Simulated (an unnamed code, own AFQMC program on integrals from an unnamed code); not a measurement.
# BNH (quartet): quantum Monte Carlo beside coupled cluster at distance B1–N2 = 1.634 Å, cc-pVDZ, part 2 of 2

unnamed code, Gaussian basis, and an in-house AFQMC program on its integrals; all values are calculated; cc-pVDZ, frozen cores.

### 8 CCSD(T) on UHF

Input file in.yaml:

```yaml
crystal:
  periodic: [false, false, false]
  atoms:
    - {symbol: B, position_ang: [0.000000, 0.092984, 0.961101]}
    - {symbol: N, position_ang: [0.000000, -0.127145, -0.658004]}
    - {symbol: H, position_ang: [0.000000, 0.769517, -1.164746]}
basis:
  gaussian: {orbitals: cc-pVDZ}
magnetization: {spin_polarized: true, initial_magnetization: 3}
correlation: {method: ccsd_t, electrons: outside_noble_gas, hamiltonian_folder: ham}
```

Command:

```
$ dft run in.yaml --threads 1 --pin off --events-out ev --progress --plain --max-ram 1382MiB
```

The log of the run:

```text
Functional definition: HF
  name "HF"
  cite "Fock, Z. Phys. 61, 126 (1930) doi:10.1007/BF01340294"
  parent pbe
  exchange = exact_x
  correlation = 0
313 factors; integrals over basis functions are off by at most 1.1e-3 eV
mean field evaluation 1: about -2162.4672 eV, gradient 9.8e0 eV
mean field evaluation 2: about -2162.4685 eV, gradient 9.8e0 eV
mean field evaluation 4: about -2163.7817 eV, gradient 2.2e0 eV
mean field evaluation 8: about -2164.0444 eV, gradient 2.0e-1 eV
mean field evaluation 16: about -2163.7804 eV, gradient 2.2e0 eV
mean field evaluation 32: about -2164.0454 eV, gradient 8.1e-6 eV
mean field evaluation 64: about -2164.0225 eV, gradient 3.0e-1 eV
mean field evaluation 96: about -2164.0452 eV, gradient 3.7e-2 eV
mean field evaluation 128: about -2161.5269 eV, gradient 9.5e0 eV
mean field evaluation 160: about -2159.7266 eV, gradient 1.4e1 eV
mean field evaluation 192: about -2162.8178 eV, gradient 3.7e-4 eV
mean field evaluation 224: about -2160.3455 eV, gradient 7.3e-1 eV
mean field evaluation 256: about -2162.2217 eV, gradient 4.7e0 eV
mean field evaluation 288: about -2160.3083 eV, gradient 1.3e0 eV
mean field evaluation 320: about -2160.5341 eV, gradient 7.3e-3 eV
mean field evaluation 352: about -2162.8177 eV, gradient 3.9e-2 eV
mean field evaluation 384: about -2160.3415 eV, gradient 2.7e-3 eV
mean field evaluation 416: about -2164.0454 eV, gradient 5.4e-4 eV
mean field evaluation 448: about -2162.0783 eV, gradient 4.1e-1 eV
mean field evaluation 480: about -2156.8898 eV, gradient 9.1e0 eV
mean field evaluation 512: about -2160.3415 eV, gradient 2.7e-2 eV
mean field evaluation 544: about -2162.8178 eV, gradient 1.0e-3 eV
mean field evaluation 576: about -2162.0783 eV, gradient 1.9e-2 eV
mean field -2164.04539051 eV, -79.5272012585 hartree, gradient 3.0e-6 eV, S^2 3.761965; 15 other end points of the search recorded, 0 dependent functions left out
determinant -2164.04539051 eV, -79.5272012585 hartree, with singles and doubles -2169.31425429 eV, -79.7208284311 hartree
determinant -2163.92987410 eV, -79.5229561088 hartree, with singles and doubles -2169.13689344 eV, -79.7143105400 hartree
determinant -2162.81779423 eV, -79.4820879274 hartree, with singles and doubles -2168.15523688 eV, -79.6782353271 hartree
determinant -2162.07986336 eV, -79.4549694682 hartree, with singles and doubles -2167.21199543 eV, -79.6435718428 hartree
determinant -2164.04539051 eV, -79.5272012585 hartree, with singles and doubles -2169.31709146 eV, -79.7209326953 hartree
determinant -2163.92987410 eV, -79.5229561088 hartree, with singles and doubles -2169.14118213 eV, -79.7144681466 hartree
2 core orbitals not correlated: weight in the atoms' cores, before any rotation towards them, 1.000 or more for the frozen orbitals, at most 0.000 for the correlated occupied ones
reference -2164.04539051 eV, -79.5272012585 hartree; 6, 3 occupied and 25, 28 virtual orbitals, 313 factors
second order -4.56729011 eV of doubles, -0.00000000 eV of singles
cycle   1  -5.27170111 eV  change   -1.5e-7 eV  update   2.5e-6
perturbative correction -0.15796355 eV, -0.0058050534 hartree
Total energy: -2169.47505516 eV, -79.7267377542 hartree
```

Wall time 2.2 s (1 thread of Arm Neoverse V1, shared host).

From the report: ⟨S²⟩ of the determinant 3.762 (pure quartet: 3.75); correlation -5.4297 eV; T1 0.029; largest double amplitude 0.04.

This run also writes the integrals to the folder ham.

### 9 CCSDT(Q) on UHF

in.yaml: that of step 8 with these lines changed.

```diff
@@ -9,2 +9,2 @@
 magnetization: {spin_polarized: true, initial_magnetization: 3}
-correlation: {method: ccsd_t, electrons: outside_noble_gas, hamiltonian_folder: ham}
+correlation: {method: ccsdt_q, electrons: outside_noble_gas}
```

Same command.

The log of the run:

```text
Functional definition: HF
  name "HF"
  cite "Fock, Z. Phys. 61, 126 (1930) doi:10.1007/BF01340294"
  parent pbe
  exchange = exact_x
  correlation = 0
606 factors; integrals over basis functions are off by at most 1.3e-7 eV
mean field evaluation 1: about -2162.4672 eV, gradient 9.8e0 eV
mean field evaluation 2: about -2162.4686 eV, gradient 9.8e0 eV
mean field evaluation 4: about -2163.7817 eV, gradient 2.2e0 eV
mean field evaluation 8: about -2164.0445 eV, gradient 2.0e-1 eV
mean field evaluation 16: about -2163.7804 eV, gradient 2.2e0 eV
mean field evaluation 32: about -2164.0454 eV, gradient 8.1e-6 eV
mean field evaluation 64: about -2164.0226 eV, gradient 3.0e-1 eV
mean field evaluation 96: about -2164.0452 eV, gradient 3.7e-2 eV
mean field evaluation 128: about -2161.5269 eV, gradient 9.5e0 eV
mean field evaluation 160: about -2159.7267 eV, gradient 1.4e1 eV
mean field evaluation 192: about -2162.8178 eV, gradient 2.3e-3 eV
mean field evaluation 224: about -2160.3764 eV, gradient 2.1e0 eV
mean field evaluation 256: about -2163.9299 eV, gradient 2.0e-3 eV
mean field evaluation 288: about -2160.9818 eV, gradient 4.6e0 eV
mean field evaluation 320: about -2160.5341 eV, gradient 2.8e-2 eV
mean field evaluation 352: about -2162.8185 eV, gradient 9.6e-2 eV
mean field evaluation 384: about -2160.3415 eV, gradient 1.9e-2 eV
mean field evaluation 416: about -2164.0454 eV, gradient 4.5e-3 eV
mean field evaluation 448: about -2161.9326 eV, gradient 2.9e0 eV
mean field evaluation 480: about -2154.0245 eV, gradient 2.1e1 eV
mean field evaluation 512: about -2160.3431 eV, gradient 7.5e-2 eV
mean field evaluation 544: about -2162.8178 eV, gradient 2.1e-3 eV
mean field evaluation 576: about -2162.8161 eV, gradient 2.0e-2 eV
mean field -2164.04541801 eV, -79.5272022693 hartree, gradient 3.0e-6 eV, S^2 3.761965; 15 other end points of the search recorded, 0 dependent functions left out
determinant -2164.04541801 eV, -79.5272022693 hartree, with singles and doubles -2169.31427260 eV, -79.7208291040 hartree
determinant -2163.92990188 eV, -79.5229571296 hartree, with singles and doubles -2169.13691481 eV, -79.7143113254 hartree
determinant -2162.81781782 eV, -79.4820887943 hartree, with singles and doubles -2168.15525406 eV, -79.6782359582 hartree
determinant -2162.07989619 eV, -79.4549706747 hartree, with singles and doubles -2167.21201918 eV, -79.6435727157 hartree
determinant -2164.04541801 eV, -79.5272022693 hartree, with singles and doubles -2169.31710973 eV, -79.7209333667 hartree
determinant -2163.92990188 eV, -79.5229571296 hartree, with singles and doubles -2169.14120363 eV, -79.7144689366 hartree
2 core orbitals not correlated: weight in the atoms' cores, before any rotation towards them, 1.000 or more for the frozen orbitals, at most 0.000 for the correlated occupied ones
reference -2164.04541801 eV, -79.5272022693 hartree; 6, 3 occupied and 25, 28 virtual orbitals, 606 factors
second order -4.56729493 eV of doubles, -0.00000000 eV of singles
cycle   1  -4.99465990 eV  change   -4.3e-1 eV  update   7.3e-2
cycle   2  -5.27729808 eV  change   -2.8e-1 eV  update   3.5e-2
cycle   3  -5.44933634 eV  change   -1.7e-1 eV  update   2.7e-2
cycle   4  -5.44157512 eV  change    7.8e-3 eV  update   1.3e-2
cycle   5  -5.44690774 eV  change   -5.3e-3 eV  update   8.1e-3
cycle   6  -5.45756316 eV  change   -1.1e-2 eV  update   4.4e-3
cycle   7  -5.45859224 eV  change   -1.0e-3 eV  update   3.0e-3
cycle   8  -5.45905629 eV  change   -4.6e-4 eV  update   1.8e-3
cycle   9  -5.46043165 eV  change   -1.4e-3 eV  update   1.2e-3
cycle  10  -5.45964102 eV  change    7.9e-4 eV  update   8.9e-4
cycle  11  -5.46085632 eV  change   -1.2e-3 eV  update   6.9e-4
cycle  12  -5.46087325 eV  change   -1.7e-5 eV  update   4.3e-4
cycle  13  -5.46108530 eV  change   -2.1e-4 eV  update   2.7e-4
cycle  14  -5.46113521 eV  change   -5.0e-5 eV  update   1.2e-4
cycle  15  -5.46104837 eV  change    8.7e-5 eV  update   6.0e-5
cycle  16  -5.46104861 eV  change   -2.4e-7 eV  update   3.1e-5
cycle  17  -5.46105100 eV  change   -2.4e-6 eV  update   1.6e-5
cycle  18  -5.46105250 eV  change   -1.5e-6 eV  update   8.9e-6
cycle  19  -5.46105510 eV  change   -2.6e-6 eV  update   4.3e-6
cycle  20  -5.46105644 eV  change   -1.3e-6 eV  update   2.3e-6
cycle  21  -5.46105635 eV  change    9.1e-8 eV  update   1.3e-6
cycle  22  -5.46105641 eV  change   -6.7e-8 eV  update   7.5e-7
perturbative correction -0.01411960 eV, -0.0005188856 hartree
Total energy: -2169.52059402 eV, -79.7284112764 hartree
```

Wall time 11 s (1 thread of Arm Neoverse V1, shared host).

From the report: ⟨S²⟩ of the determinant 3.762 (pure quartet: 3.75); correlation -5.4752 eV; T1 0.032; largest double amplitude 0.06.

### 10 Phaseless AFQMC, single-determinant trial on UHF

It reads the integrals that the CCSD(T) run on this determinant wrote.

Command:

```
$ afqmc ham --method phaseless --trial hf --walkers 120 --populations 1 --least-time 40 --time-step 0.005 --steps-per-block 20 --equilibration-blocks 112 --max-blocks 600 --target-error 0.00108 --factor-cut 1e-05 --start spin_pure --seed 9741 --taylor-order 6
```

The log of the run:

```text
orbitals 31  electrons 6 3  factors 231 of 313
reference energy -79.52720126 Eh
CCSD correlation -0.19373128 Eh in 14 cycles, weight of the determinant in the CISD state 0.9044
energy of the start -79.527502 Eh
 block  time / (1/Eh)  mean weight  energy / Eh
     1     0.100  1.0006  -79.574932
     2     0.200  1.0016  -79.612709
     3     0.300  1.0029  -79.634894
     4     0.400  1.0010  -79.645430
     5     0.500  1.0007  -79.651041
     6     0.600  1.0009  -79.656656
     7     0.700  0.9994  -79.658558
     8     0.800  1.0021  -79.672524
     9     0.900  1.0005  -79.671959
    10     1.000  1.0013  -79.693173
    18     1.800  0.9991  -79.718888
    35     3.500  0.9968  -79.711866
    52     5.200  1.0012  -79.779789
    69     6.900  1.0009  -79.728990
    86     8.600  1.0018  -79.745330
   103    10.300  0.9976  -79.708466
   120    12.000  1.0010  -79.711498
   137    13.700  1.0022  -79.743193
   154    15.400  0.9998  -79.733757
   171    17.100  1.0030  -79.749192
   188    18.800  1.0002  -79.628069
   205    20.500  0.9980  -79.744618
   222    22.200  1.0029  -79.689236
   239    23.900  0.9985  -79.719689
   256    25.600  1.0017  -79.740297
   273    27.300  1.0010  -79.719312
   290    29.000  1.0015  -79.721213
   307    30.700  1.0006  -79.738227
   324    32.400  0.9994  -79.706276
   341    34.100  1.0016  -79.751712
   358    35.800  0.9983  -79.740431
   375    37.500  0.9991  -79.712554
   392    39.200  1.0012  -79.715257
   409    40.900  0.9991  -79.726542
   426    42.600  1.0001  -79.706036
   443    44.300  0.9982  -79.736271
   460    46.000  1.0015  -79.745482
   477    47.700  1.0002  -79.723713
   494    49.400  0.9985  -79.729459
   511    51.100  0.9998  -79.734107
   528    52.800  0.9980  -79.752523
   545    54.500  0.9988  -79.741905
   562    56.200  0.9934  -79.759771
   579    57.900  1.0010  -79.738716
   596    59.600  1.0016  -79.716203
   613    61.300  1.0009  -79.728321
   630    63.000  1.0011  -79.713444
   647    64.700  1.0015  -79.761147
   664    66.400  0.9982  -79.762516
   681    68.100  1.0005  -79.736101
   698    69.800  0.9978  -79.726061
blocks merged  error / Eh  count
     1  0.000843  600
     2  0.001097  300
     4  0.001416  150
     8  0.001754  75
    16  0.002102  37
    32  0.002147  18
    64  0.002411  9
energy -79.730888 +/- 0.002147 Eh
```

Energy -2169.5880 ± 0.0584 eV. Caveats: constraint bias not in the error; error above the target.

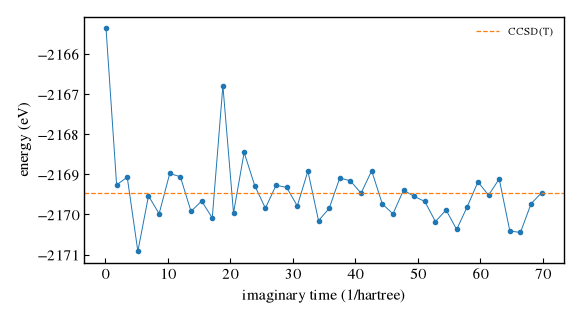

Block energies along the walk.

### 11 Free-projection AFQMC, CISD trial on UHF

It reads the integrals that the CCSD(T) run on this determinant wrote.

Command:

```
$ afqmc ham --method free --trial cisd --walkers 60 --time-step 0.03 --max-blocks 80 --target-error 0.00036 --factor-cut 1e-05 --seed 7108 --times 0,0.3,0.6,1.2,1.8,2.4,3.6,4.8,6 --taylor-order 8
```

The log of the run:

```text
orbitals 31  electrons 6 3  factors 231 of 313
reference energy -79.52720126 Eh
CCSD correlation -0.19373128 Eh in 14 cycles, weight of the determinant in the CISD state 0.9044
repeat  energy at the last time / Eh  error
    10  -79.729276  0.003458
    20  -79.728174  0.001727
    30  -79.727629  0.001374
    40  -79.727717  0.000990
    50  -79.727814  0.000995
    60  -79.728206  0.000893
    70  -79.728408  0.000816
    80  -79.728502  0.000782
time / (1/Eh)  energy / Eh  error  mean overlap
  0.00  -79.720867  0.000122  1.1055
  0.30  -79.725040  0.000183  1.1048
  0.60  -79.726310  0.000187  1.1169
  1.20  -79.727732  0.000259  1.1157
  1.80  -79.728070  0.000273  1.1333
  2.40  -79.727848  0.000329  1.1406
  3.60  -79.727926  0.000383  1.1496
  4.80  -79.728406  0.000607  1.1740
  6.00  -79.728502  0.000782  1.1479
energy -79.728502 +/- 0.000782 Eh
```

Energy -2169.5231 ± 0.0213 eV. Caveats: remainder of the start not in the error; error above the target.

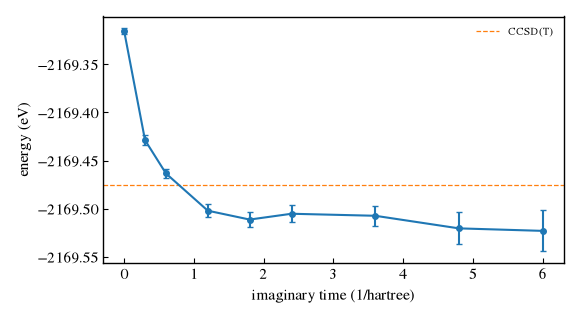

Energy against projection time, with error bars.

### 12 All levels side by side

On the UHF determinant, counted from CCSDT(Q) (a yardstick, not exact):

```
                                                             level  energy (eV)  from CCSDT(Q) (kJ/mol)  statistical error (kJ/mol)
                                                                HF   -2164.0454                  +528.3                                     
                                                               MP2   -2168.6127                   +87.6                                     
                                                              CCSD   -2169.3171                   +19.6                                     
                                                           CCSD(T)   -2169.4751                    +4.4                                     
                                                          CCSDT(Q)   -2169.5206                     0.0                                     
Phaseless AFQMC, single-determinant trial, step 0.005, 120 walkers   -2169.5880                    -6.5                         5.6
          Free-projection AFQMC, CISD trial, step 0.03, 60 walkers   -2169.5231                    -0.2                         2.1
```

The functionals' totals stand on their own zeros and serve differences with other points: PBE -2172.493 eV; r2SCAN -2174.384 eV; PBE0 -2172.752 eV; B3LYP -2175.498 eV; wB97M-V -2174.355 eV; B2PLYP -2173.153 eV.

### 13 Outcome

What follows sums up all 2 parts.

| quantity | value |
| --- | --- |
| CCSD(T) on UHF from CCSDT(Q) | +4.4 kJ/mol |
| Phaseless AFQMC, single-determinant trial on UHF from CCSDT(Q) | -6.5 ± 5.6 kJ/mol |
| Free-projection AFQMC, CISD trial on UHF from CCSDT(Q) | -0.2 ± 2.1 kJ/mol |

Free projection has no constraint; at the last time it gives -0.2 ± 2.1 kJ/mol, and from a start that isn't spin pure other spins can mix in. Error bars are statistical and leave out the constraint, the time step and what remains of the start.
